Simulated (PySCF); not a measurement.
# C2H2Cl2 (cis-1,2-Dichloroethene): B3LYP/ANO-RCC-VTZP (sfX2C)

What is the vertical ionisation energy of C2H2Cl2 (cis-1,2-Dichloroethene) at B3LYP/ANO-RCC-VTZP (sfX2C)? Input form: a Python script.

The results are computed with PySCF 2.14.0.

**Experimental background.**

From NIST CCCBDB, for the gas: dipole moment 1.9 D.

The results are compared with them further down.

## 1. The system as given

C2H2Cl2 has 6 atoms, charge 0, and is taken as a singlet. As SMILES, `Cl/C=C\Cl`. Geometry: relaxed at PBE0-D4/def2-TZVP.

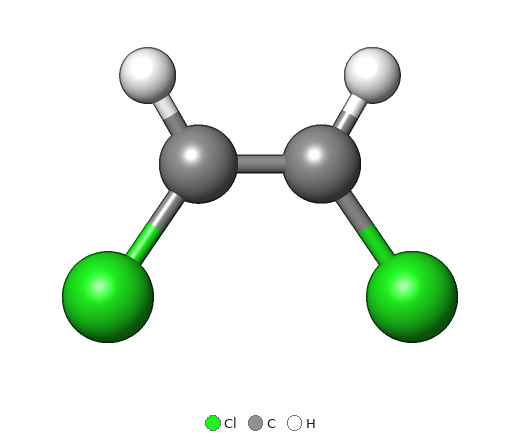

Viewed from a chosen angle; chlorine green, carbon grey, hydrogen white.

## 2. A single-point energy at B3LYP/ANO-RCC-VTZP (sfX2C)

The input, calc.py:

```python
from pyscf import gto, dft

mol = gto.Mole()
mol.atom = '''
Cl     1.351853    -3.542518    -0.846900
C      1.212751    -0.422203    -0.054651
C     -0.898754     0.898867     0.190428
Cl    -3.867740    -0.276864    -0.241072
H      3.028948     0.465080     0.252392
H     -0.827058     2.877637     0.699803
'''
mol.basis = 'ano-rcc-vtzp'
mol.max_memory = 1860
mol.unit = 'bohr'
mol.verbose = 4
mol.build()

mf = dft.RKS(mol, xc='b3lyp')
mf = mf.sfx2c1e()
mf.grids.level = 4
mf.conv_tol = 1e-10
mf.kernel()
if not mf.converged:
    mf = mf.newton().run(mf.mo_coeff, mf.mo_occ)

e_final = mf.e_tot
print(f'total energy: {e_final:.8f} hartree')
```

Started as:

```sh
$ OMP_NUM_THREADS=1 python calc.py
```

The log of the run:

```text
PySCF version 2.14.0

[... 76 lines left out ...]
converged SCF energy = -1000.7669769529
total energy: -1000.76697695 hartree
```

Wall time 61 s (1 thread of Arm Neoverse V2, shared host); peak memory 1.1 GiB.

## 3. The doublet cation, same level

The input, input.py:

```python
from pyscf import gto, dft

mol = gto.M(
    atom='''
Cl       0.715370      -1.874620      -0.448160
C        0.641760      -0.223420      -0.028920
C       -0.475600       0.475660       0.100770
Cl      -2.046720      -0.146510      -0.127570
H        1.602850       0.246110       0.133560
H       -0.437660       1.522780       0.370320
''',
    charge=1,
    spin=1,
    basis='ano-rcc-vtzp',
    verbose=3,
    max_memory=1860,
)

ks = dft.UKS(mol)
ks.xc = 'b3lyp'
ks = ks.x2c()
ks.conv_tol = 1e-10
ks.grids.level = 4
ks.kernel()
if not ks.converged:
    ks = ks.newton().run(ks.mo_coeff, ks.mo_occ)

etot = ks.e_tot
print('E(%s) = %.9f' % ('B3LYP', etot))
```

Started as:

```sh
$ OMP_NUM_THREADS=1 python input.py
```

The log of the run:

```text
converged SCF energy = -1000.41619575469  <S^2> = 0.75320869  2S+1 = 2.0032061
E(B3LYP) = -1000.416195755
```

Run time: 85 s. Hardware: 1 thread of Arm Neoverse V2, shared host; peak memory 1.1 GiB.

## 4. Results

At B3LYP/ANO-RCC-VTZP (sfX2C):

| quantity | value |
| --- | --- |
| singlet C2H2Cl2: total energy | -1000.76698 Eh |
| singlet C2H2Cl2: dipole moment | 1.81 D |
| singlet C2H2Cl2: HOMO energy | -7.18 eV |
| singlet C2H2Cl2: LUMO energy | -0.71 eV |
| singlet C2H2Cl2: HOMO–LUMO gap | 6.47 eV |
| doublet cation: total energy | -1000.41620 Eh |
| doublet cation: HOMO energy (highest over α and β) | -14.30 eV |
| doublet cation: LUMO energy (lowest over α and β) | -11.93 eV |
| doublet cation: ⟨S²⟩ | 0.753 |
| vertical ionisation energy (to the doublet cation) | 9.545 eV |

In words: Removing an electron at fixed nuclei costs 9.55 eV (921 kJ/mol). The negative HOMO energy of the first species, 7.18 eV, lies 2.36 eV below that difference. At B3LYP/ANO-RCC-VTZP: Experiment gives 1.90 D for the dipole moment (NIST CCCBDB), so the computed value is 0.09 D (5 %) too low.
